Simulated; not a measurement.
# Run report: W24HN32 (charge +1), single-point calculation (part 1 of 3)

The run: single-point calculation of W24HN32 (defect cell, 57 atoms in the cell, total charge +1). Method and program: DFT PBE, scalar-relativistic, plane waves, PAW, spin-polarised.

The structure derives from an entry of the Crystallography Open Database.

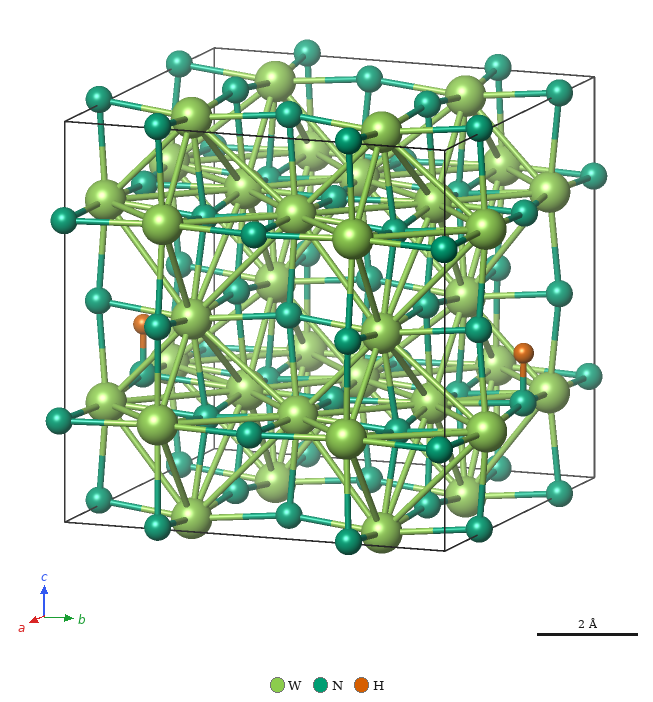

*The structure as given in the input (ball-and-stick view of the cell of the calculation, seen slightly off an axis).*

The input:
```yaml
crystal:
  lattice:
    - [8.244, 0.0, 0.0]
    - [0.0, 8.244, 0.0]
    - [0.0, 0.0, 8.244]
  atoms:
    - { symbol: W, position: [0.259727578, 0.2625987493, -0.0172420495] }
    - { symbol: W, position: [0.259538805, 0.2622001941, 0.4821493542] }
    - { symbol: W, position: [0.2585956349, 0.7625114727, -0.01753464] }
    - { symbol: W, position: [0.2585669231, 0.7613468475, 0.4811483458] }
    - { symbol: W, position: [0.7600975738, 0.2392651918, -0.0171576361] }
    - { symbol: W, position: [0.7610003189, 0.239324206, 0.4806511243] }
    - { symbol: W, position: [0.7593787393, 0.7391725517, -0.017256577] }
    - { symbol: W, position: [0.7582593889, 0.7384423225, 0.4808893413] }
    - { symbol: W, position: [-0.0147392087, 0.237825782, 0.2576287682] }
    - { symbol: W, position: [-0.0158772698, 0.251029981, 0.7584079437] }
    - { symbol: W, position: [-0.0170131734, 0.73371821, 0.2578303784] }
    - { symbol: W, position: [-0.0162815434, 0.7515900191, 0.7580972867] }
    - { symbol: W, position: [0.4825513074, 0.2744179923, 0.2554935882] }
    - { symbol: W, position: [0.4823091754, 0.2695181843, 0.7575719593] }
    - { symbol: W, position: [0.4810355849, 0.7591040004, 0.256478207] }
    - { symbol: W, position: [0.4820015032, 0.7697192107, 0.7583839595] }
    - { symbol: W, position: [0.2547499914, -0.0188058722, 0.2574894272] }
    - { symbol: W, position: [0.2600005393, -0.0158336278, 0.7592031004] }
    - { symbol: W, position: [0.2583171026, 0.4830783344, 0.2580726035] }
    - { symbol: W, position: [0.2606954999, 0.4839181697, 0.7578913966] }
    - { symbol: W, position: [0.770571599, 0.0189883487, 0.2571843049] }
    - { symbol: W, position: [0.7587693223, 0.0126212692, 0.760220239] }
    - { symbol: W, position: [0.7624523616, 0.5189909489, 0.2588915673] }
    - { symbol: W, position: [0.759098093, 0.5127612633, 0.7597545693] }
    - { symbol: "N", position: [0.2346799429, 0.2316631106, 0.2321200833] }
    - { symbol: "N", position: [0.2327157266, 0.2330074614, 0.731807277] }
    - { symbol: "N", position: [0.2294558473, 0.7309687479, 0.2309848953] }
    - { symbol: "N", position: [0.2322851413, 0.7333375987, 0.7313352756] }
    - { symbol: "N", position: [0.7329144306, 0.2678130107, 0.2314974798] }
    - { symbol: "N", position: [0.7322450014, 0.2625110443, 0.72976746] }
    - { symbol: "N", position: [0.7301422985, 0.7691094983, 0.2323839954] }
    - { symbol: "N", position: [0.7315531767, 0.7627309538, 0.7301833488] }
    - { symbol: "N", position: [0.2585473539, 0.0094672706, 0.0081122795] }
    - { symbol: "N", position: [0.2562213036, 0.0083104653, 0.5064070965] }
    - { symbol: "N", position: [0.25652375, 0.5095679831, 0.0062023033] }
    - { symbol: "N", position: [0.2552126718, 0.5082372271, 0.5066452686] }
    - { symbol: "N", position: [0.7545596648, -0.0062768136, 0.0095273804] }
    - { symbol: "N", position: [0.759192118, -0.0062453968, 0.5078958474], spin: 0.2 }
    - { symbol: "N", position: [0.7553152814, 0.4935812201, 0.007963512] }
    - { symbol: "N", position: [0.7566362549, 0.4935355568, 0.5077071644] }
    - { symbol: "N", position: [0.0090038764, 0.2477737339, 0.006765718] }
    - { symbol: "N", position: [0.0085260502, 0.2475897466, 0.5069555732] }
    - { symbol: "N", position: [0.0075455546, 0.7492635673, 0.0067861804] }
    - { symbol: "N", position: [0.006750828, 0.7469309806, 0.5065555588] }
    - { symbol: "N", position: [0.5091568651, 0.255835139, 0.0070193907] }
    - { symbol: "N", position: [0.5092229427, 0.2585912584, 0.5051016701], spin: 0.2 }
    - { symbol: "N", position: [0.5082868035, 0.7603257202, 0.0076013211] }
    - { symbol: "N", position: [0.5074026542, 0.7562574487, 0.506067562] }
    - { symbol: "N", position: [0.0104893868, -0.0106139272, 0.2536157628] }
    - { symbol: "N", position: [0.0085533857, 0.0013531593, 0.7539587352] }
    - { symbol: "N", position: [0.0092636267, 0.4898877001, 0.2545164784] }
    - { symbol: "N", position: [0.0081395219, 0.5012635368, 0.7547000018] }
    - { symbol: "N", position: [0.5108380609, 0.0128680512, 0.2808608257], spin: 0.2 }
    - { symbol: "N", position: [0.5090145157, 0.0160973731, 0.7544738745] }
    - { symbol: "N", position: [0.5093834069, 0.512687244, 0.2529694959] }
    - { symbol: "N", position: [0.5077970929, 0.515560813, 0.7545226848] }
    - { symbol: H, position: [0.514845553, 0.0161747542, 0.406052616], spin: 0.2 }
magnetization:
  spin_polarized: true
total_charge: 1
basis:
  ecutwfc: 420
  fft_grid_basis: typed
kpoints:
  mp_grid: { grid: [2, 2, 2] }
hamiltonian:
  xc: pbe
  pseudopotentials: { kind: paw }
scf:
  occupations: { method: gaussian, width: 0.05 }
output:
  forces: true
  stress: false
  eigenvalues: true
  bader: true
  write_density: true
  volumetric_format: npy
  populations: true
```

Run on 8 threads of Arm Neoverse N1, 98 GiB of memory available, shared host.

Launched with:
```bash
dft run input.yaml --threads 8 --pin off --max-ram 16384MiB --backend cpu --events-out ev --progress --plain --runs-dir out
```

The program's output:
```
Engine: dft, aarch64-unknown-linux-gnu
Pseudopotentials: kind: paw
Pseudopotential: W, paw, valence charge 14, recommended cutoff 420 eV (normal), W.paw
Pseudopotential: N, paw, valence charge 5, recommended cutoff 420 eV (normal), N.paw
Pseudopotential: H, paw, valence charge 1, recommended cutoff 420 eV (normal), H.paw
Functional definition: PBE
  parameter kappa = 0.804
  parameter beta = 0.06672455060314922
  exchange = pbe_x(kappa = kappa, mu = beta*pi^2/3)
  correlation = pbe_c(beta = beta)
Crystal: 57 atoms, lattice volume = 560.291 Å³
Basis set: ecut = 420 eV, 11019 PW (Γ), exchange–correlation on 120×120×120 points (8 copies of the dense FFT grid, shifted against one another)
Bands: 306, of which v1, the nominal top of the filled ones, is band 248 counted from 1 (247 counted from 0)
Symmetry: 1 space group operations
Space group: P1 (ITA 1), of the structure as read, at distance tolerance 8.2e-5 Å
Magnetic group: BNS 1.1 (UNI 1), of the structure as read, at distance tolerance 8.2e-5 Å
k-points: 8
Non-local potential: W, projectors of the file, l = 0: 3, l = 1: 2, l = 2: 2, l = 3: 1
Non-local potential: N, projectors of the file, l = 0: 2, l = 1: 2, l = 2: 1
Non-local potential: H, projectors of the file, l = 0: 2, l = 1: 1
PAW form: soft (Blöchl's): semilocal exchange-correlation on the pseudo side does not see the compensation charge
PAW one-centre angular grid: W, 590 points (default); XC on 64 Gauss nodes
PAW one-centre angular grid: N, 110 points (default); XC on 64 Gauss nodes
PAW one-centre angular grid: H, 110 points (default); XC on 64 Gauss nodes
Initial density: superposition of atomic densities (chi_scale 0.1, normalization cell, long waves kept (reshape's long-wave potential 0.02 eV rms))
Starting moments: Σ|m| = 0.8 μB on 4 of 57 sites
Initial wavefunctions: pseudopotential atomic-orbital guess
Functional: x = pbe(κ = 0.804, μ = 0.2195149727645171), c = pbe(β = 0.06672455060314922)
SCF iter   1: F=—  HF=-261586.993209 eV  |F-HF|=—  |Δ(HF+E_count)|=         —  Δρ=8.05e-2 (↑7.98e-2 ↓8.05e-2)  dr2=1.63e2  dr2_m=7.78e-2  M=0.006 μB ∫|m|=0.121 μB  β_m=0.30  ethr=3.10e-3  ⟨swp⟩=6.8  Hψ=18077  notcnv=0  defer=306
Mixer restart at iter 1: flushing history
preconditioner: auto → Resta (q_TF=auto, 2.673 Å⁻¹)  ε∞=7.3  [insulator: Δε(μ)=0.144 eV  Ē_g=10.900 eV  σ=0.050 eV  W_gap=0.96  n_scr=178 (ndim 8)  ℏωp=27.4 eV  f_vac=0.000  D(μ)=0.73/eV (n_scr^D=0)  ε∞_Penn≈7.3]
spin=Collinear: Resta preconditioning applied to the charge; magnetization (m = ρ↑ − ρ↓) channel mixes plain (no charge-response kernel on spin).
SCF iter   2: F=—  HF=-261562.082900 eV  |F-HF|=—  |Δ(HF+E_count)|=    2.49e1  Δρ=3.75e-2 (↑3.66e-2 ↓3.75e-2)  dr2=3.17e1  dr2_m=4.07e-2  M=0.044 μB ∫|m|=0.107 μB  β_m=0.41  ethr=3.10e-3  ⟨swp⟩=3.0  Hψ=8278  notcnv=0  defer=814
preconditioner: auto → Kerker (q_TF=auto, 2.673 Å⁻¹)  [metal: Δε(μ)=0.032 eV  Ē_g=10.247 eV  σ=0.050 eV  W_gap=0.32  n_scr=178 (ndim 8)  ℏωp=27.4 eV  f_vac=0.000  D(μ)=9.89/eV (n_scr^D=56)]
spin=Collinear: Kerker preconditioning applied to the charge; magnetization (m = ρ↑ − ρ↓) channel mixes plain (no charge-response kernel on spin).
SCF iter   3: F=—  HF=-261562.985539 eV  |F-HF|=—  |Δ(HF+E_count)|=   9.03e-1  Δρ=1.65e-2 (↑1.59e-2 ↓1.65e-2)  dr2=4.67e0  dr2_m=9.50e-3  M=0.013 μB ∫|m|=0.062 μB  β_m=0.70  ethr=3.10e-3  ⟨swp⟩=3.0  Hψ=8201  notcnv=0  defer=812
SCF iter   4: F=—  HF=-261564.255147 eV  |F-HF|=—  |Δ(HF+E_count)|=    1.27e0  Δρ=4.73e-3 (↑4.73e-3 ↓4.71e-3)  dr2=6.39e-1  dr2_m=8.84e-5  M=-0.009 μB ∫|m|=0.020 μB  β_m=0.82  ethr=9.42e-4  ⟨swp⟩=2.5  Hψ=7504  notcnv=0  defer=820
SCF iter   5: F=—  HF=-261564.169357 eV  |F-HF|=—  |Δ(HF+E_count)|=   8.58e-2  Δρ=1.62e-3 (↑1.61e-3 ↓1.62e-3)  dr2=1.28e-1  dr2_m=1.01e-5  M=-0.004 μB ∫|m|=0.007 μB  β_m=0.88  ethr=1.29e-4  ⟨swp⟩=2.9  Hψ=7709  notcnv=0  defer=820
SCF iter   6: F=—  HF=-261564.200869 eV  |F-HF|=—  |Δ(HF+E_count)|=   3.15e-2  Δρ=9.63e-4 (↑9.63e-4 ↓9.60e-4)  dr2=3.41e-2  dr2_m=3.77e-7  M=-0.000 μB ∫|m|=0.002 μB  β_m=0.86  ethr=2.57e-5  ⟨swp⟩=2.0  Hψ=7250  notcnv=0  defer=820
SCF iter   7: F=—  HF=-261564.199864 eV  |F-HF|=—  |Δ(HF+E_count)|=   1.00e-3  Δρ=5.09e-4 (↑5.09e-4 ↓5.09e-4)  dr2=1.08e-2  dr2_m=2.25e-7  M=0.000 μB ∫|m|=0.001 μB  β_m=0.93  ethr=6.87e-6  ⟨swp⟩=2.0  Hψ=7229  notcnv=0  defer=820
SCF iter   8: F=—  HF=-261564.201201 eV  |F-HF|=—  |Δ(HF+E_count)|=   1.34e-3  Δρ=2.29e-4 (↑2.28e-4 ↓2.29e-4)  dr2=1.88e-3  dr2_m=6.29e-8  M=0.001 μB ∫|m|=0.001 μB  β_m=0.90  ethr=2.19e-6  ⟨swp⟩=2.0  Hψ=7182  notcnv=0  defer=820
SCF iter   9: F=—  HF=-261564.201375 eV  |F-HF|=—  |Δ(HF+E_count)|=   1.74e-4  Δρ=9.94e-5 (↑9.94e-5 ↓9.81e-5)  dr2=2.30e-4  dr2_m=2.66e-8  M=0.000 μB ∫|m|=0.001 μB  β_m=0.91  ethr=3.79e-7  ⟨swp⟩=2.0  Hψ=7202  notcnv=0  defer=820
SCF iter  10: F=—  HF=-261564.201419 eV  |F-HF|=—  |Δ(HF+E_count)|=   4.43e-5  Δρ=2.79e-5 (↑2.79e-5 ↓2.79e-5)  dr2=3.35e-5  dr2_m=5.18e-9  M=0.000 μB ∫|m|=0.000 μB  β_m=0.96  ethr=4.63e-8  ⟨swp⟩=2.0  Hψ=7223  notcnv=0  defer=820
SCF iter  11: F=—  HF=-261564.199154 eV  |F-HF|=—  |Δ(HF+E_count)|=   2.26e-3  Δρ=2.01e-5 (↑2.01e-5 ↓2.00e-5)  dr2=1.16e-5  dr2_m=6.49e-10  M=0.000 μB ∫|m|=0.000 μB  β_m=0.86  ethr=6.76e-9  ⟨swp⟩=2.9  Hψ=8846  notcnv=0  defer=820
SCF iter  12: F=—  HF=-261564.199154 eV  |F-HF|=—  |Δ(HF+E_count)|=   7.45e-8  Δρ=8.02e-6 (↑8.01e-6 ↓8.02e-6)  dr2=2.49e-6  dr2_m=2.43e-10  M=0.000 μB ∫|m|=0.000 μB  β_m=0.93  ethr=2.35e-9  ⟨swp⟩=2.0  Hψ=7230  notcnv=0  defer=820
SCF iter  13: F=—  HF=-261564.199155 eV  |F-HF|=—  |Δ(HF+E_count)|=   2.20e-7  Δρ=3.97e-6 (↑3.97e-6 ↓3.96e-6)  dr2=6.22e-7  dr2_m=1.74e-11  M=0.000 μB ∫|m|=0.000 μB  β_m=0.86  ethr=5.01e-10  ⟨swp⟩=2.0  Hψ=7236  notcnv=0  defer=820
SCF iter  14: F=—  HF=-261564.199155 eV  |F-HF|=—  |Δ(HF+E_count)|=   2.72e-8  Δρ=2.26e-6 (↑2.26e-6 ↓2.26e-6)  dr2=1.58e-7  dr2_m=1.86e-12  M=-0.000 μB ∫|m|=0.000 μB  β_m=0.93  ethr=1.26e-10  ⟨swp⟩=2.0  Hψ=7113  notcnv=0  defer=820
SCF iter  15: F=-261564.199155 eV  HF=-261564.199155 eV  |F-HF|=2.07e-8  |Δ(HF+E_count)|=   9.58e-9  Δρ=8.08e-7 (↑8.05e-7 ↓8.08e-7)  dr2=3.63e-8  dr2_m=9.10e-13  M=-0.000 μB ∫|m|=0.000 μB  ethr=2.02e-11  ⟨swp⟩=13.0  Hψ=21762  notcnv=0
SCF 1 converged in 15 iterations: F = -261564.199155 eV  dr2 = 3.63e-8
  greatest PAW one-centre occupation: 1.000 electrons in one spin orbital (limit 2), on the W atom at site 11 (counted from 0), in its partial waves of l = 0
```

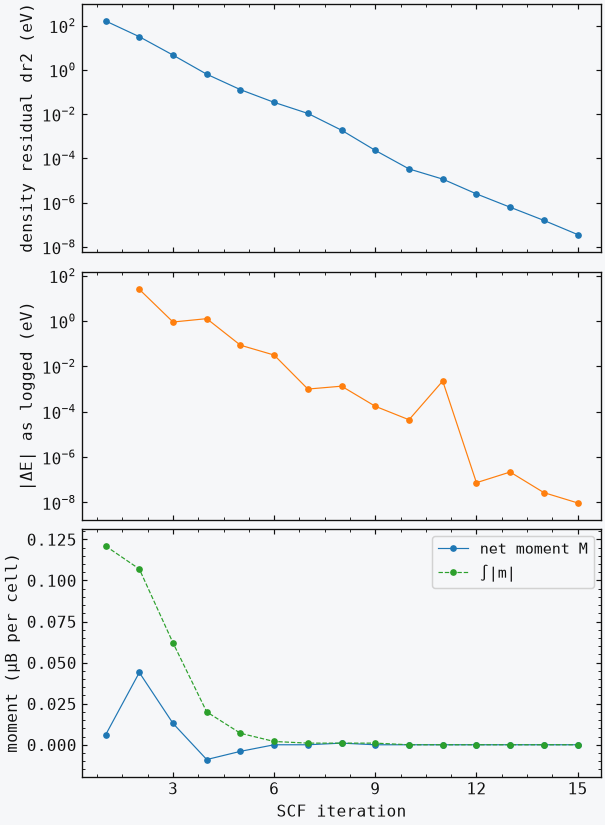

*Convergence of the self-consistent field: density residual dr2, size of the energy change and magnetic moment against the SCF iteration.*

The residual falls at every step. The net moment stays at 0.0 μB per cell, and ∫|m| falls to zero.

```
WARN: the starting moments were not kept: the SCF closed with an absolute magnetisation of 5.7e-6 μB, where they sum to 0.8 μB in size (4 sites). That is at most 0.1 of that sum. Measured as dr2_m measures the in/out step, that magnetisation stands 7.7e-13 eV from none, at or under the dr2_threshold of 1.0e-7 eV: it is no larger than a step whose dr2_m would equal this threshold. The system may hold no moment; this SCF shows only that its start led to no more than that. To try another start: raise the starting moments (crystal.atoms[].spin, magnetization.per_species, magnetization.initial_magnetization, or on a non-collinear deck that types none of these the spinor_matrix: blocks that start its atoms; where the total moment is fixed, keep their sum and leave initial_magnetization as it is; typed ones take the place of any that the run laid by itself, positive ones on a crystal's lanthanoids without a Hubbard term where scf.initial_density.shell_occupations: [] is typed) or, if the notice of its spin-set hold's release reads "site moments contracting" or "site moments show no strong build", lengthen the hold (scf.mixing.spin_hold: { on: { confirm: 4 } }). Each may lead to a state that holds a moment. A second SCF, from the converged charge density, with the starting moments and any scf.initial_density.shell_occupations laid on it anew, would have followed, and was not run: the deck does not ask for one (magnetization.retry_lost_moments is false, the default). To let it run, set magnetization.retry_lost_moments: true and run the deck again, where that key's refused combinations let it; where memory then withholds it, that run's warning says so.
SCF converged after 15 iterations
Magnetization: -0.0000 μB (248.0000 up, 248.0000 down)
Absolute magnetization: 0.0000 μB (∫|ρ↑−ρ↓|, with the PAW one-centre terms)
Spin contamination: 0.0000 ħ² per cell (⟨S²⟩ above its minimum at these occupations)
Per-site moments (μB) at R_I (Å): [(-4.5405950602645506e-8, 0.8437019135755532), (-7.08223629835874e-8, 0.8409511579870943), (-1.596503545811908e-8, 0.844326904278398), (3.164732124479255e-8, 0.8442556926247532), (9.91398399290159e-9, 0.8401301176380443), (-3.108022285020349e-8, 0.8402425662434548), (-4.14505080541026e-9, 0.8396759674528245), (-1.3752079248322646e-8, 0.8378386873229098), (-3.932440662667374e-8, 0.8493110633658578), (-1.0715320584490048e-7, 0.8488778427602969), (3.6018332059233766e-9, 0.8340593788218023), (-2.0071949894139387e-8, 0.8496135178745022), (-1.923270935863893e-9, 0.8154370757950267), (-3.797023565365211e-8, 0.84124621748406), (-1.67606623074702e-7, 0.8435882992512739), (-1.001918800967522e-7, 0.8429716157236854), (-3.3537470023664504e-7, 0.8312162278068439), (-1.5445474425292045e-7, 0.8508289474242486), (-1.936480164003073e-7, 0.8473465008596933), (-9.816254889507035e-8, 0.8472451940510538), (-1.3471493452653537e-7, 0.8221529351659254), (-8.19372315872486e-8, 0.8496356945965197), (-6.737395747158424e-8, 0.8452646574276246), (-5.000926640940627e-8, 0.8466857960117118), (-9.305941824513723e-9, 0.8528690858243273), (-5.328667490036488e-9, 0.8524099743355645), (1.492462416532977e-8, 0.8431638409556779), (1.0022108703711513e-8, 0.8524362139687074), (5.23719604124296e-10, 0.8555938925525486), (9.421498358611662e-10, 0.8555193799821159), (4.4392702065684115e-9, 0.8517579195618368), (4.243877928448528e-9, 0.8543699010002261), (9.908211428959542e-8, 0.844326904278398), (4.299018454338941e-8, 0.8442556926247532), (3.86067423545147e-8, 0.8437019135755532), (6.289547893677255e-8, 0.8409511579870943), (1.9091490814454087e-8, 0.8401301176380443), (8.016818612424361e-8, 0.8402425662434548), (7.862571419668662e-9, 0.8396759674528245), (1.2462819311352906e-8, 0.8378386873229098), (3.116214939448004e-8, 0.8488778427602969), (1.3692547625260075e-8, 0.8469546056439394), (1.572036420403679e-8, 0.8485739392720242), (2.8131498117765593e-8, 0.8500183501618157), (5.289817628109892e-9, 0.8521502703091448), (6.44133751347925e-8, 0.8527566512776976), (6.401645711683417e-8, 0.8514118367847162), (3.0499183628895986e-8, 0.8506118817896534), (8.013721153073013e-8, 0.8221529351659254), (8.167346948509558e-8, 0.8505586178519633), (4.491684474132562e-8, 0.8340593788218023), (3.226544681394161e-8, 0.8479790611693215), (3.432490191206443e-9, 0.4260999337867402), (-3.2235302612915023e-7, 0.8429716157236854), (-4.754008049865138e-8, 0.8154370757950267), (6.936767141326292e-8, 0.84124621748406), (-2.1663276625551952e-8, 0.4260999337867402)]
Free energy (F): -261564.199155 eV
Harris-Foulkes:  -261564.199155 eV  (|F-HF|=2.07e-8)
Internal energy: -261564.186652 eV  (E = F + TS)
E sigma→0 (E₀):  -261564.192903 eV
Entropy (-TS):   -0.012503 eV (-0.219 meV/atom)
Fermi energy:    19.857708 eV
--- Per-component energies (eV) ---
  E_band       = -1676.909323
  E_kinetic    = 15183.594438
  E_local      = -22745.566229  (includes V_loc(G=0)·N_el)
  E_nonlocal   = 1457.703210
  E_hartree    = 8143.980883
  E_xc         = -8379.342785
  E_vxc        = -8242.556773  (∫ρ·V_xc dr)
  E_paw        = -209578.743333  (= ΣΔE_a)
  E_vpaw       = -3618.049990  (= ΣTr[D̂ρ^β])
  E_aug_tail   = 0.000902  (compensation charges beyond the density's cutoff)
  E_ewald      = -45645.813737
  E_smearing   = -0.012503  (= −TS)
  E_closure    = -0.000000  (closes the sum)
  E_deformation_potential = 27.136470  (in the stress; not in F)
  Σ components = -261564.199155   (vs F -261564.199155, Δ=0.00e0)
```

Run time: the run behind this (57 atoms in its input) took 5.3 min on 8 threads of Arm Neoverse N1. The machine was shared with other jobs. The program was a development build.
